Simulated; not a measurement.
# CaH₂O₂: electron bands

Portlandite (CaH₂O₂), trigonal, space group P3̄m1 (No. 164), a = 3.589 Å and c = 4.911 Å. The plot shows bands calculated with the LDA functional (a plane-wave cutoff of 420 eV and 6 × 6 × 4 k-points). Dots are the computed points. Zero is the top of the valence band.

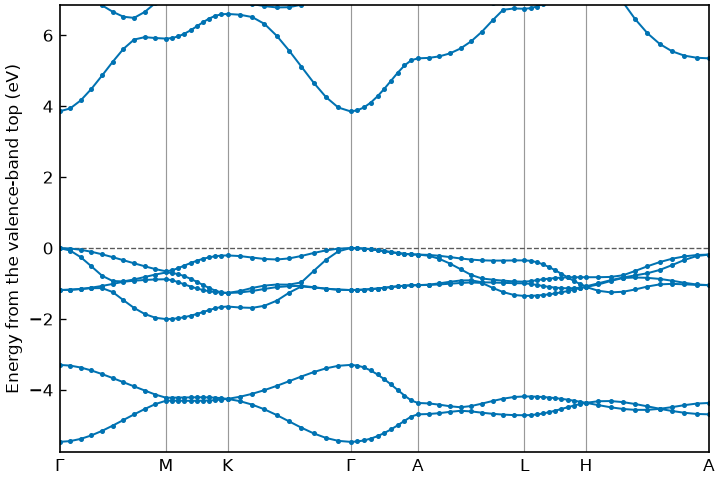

Both band edges lie at Γ on this path. The gap is 3.85 eV and direct on this path, to within 0.01 eV. The uppermost set of filled bands, four in number, spans 2.0 eV on these lines. A gap of 1.3 eV parts them from the next set. Gaps from LDA tend to fall short of measured ones, often by a third or more.

Cost of the run (SCF and bands, LDA, CaH2O2, 5 atoms, k-mesh 6×6×4, cutoff 420 eV): 1.3 s of wall time on 8 threads of Arm Neoverse V2, shared host.
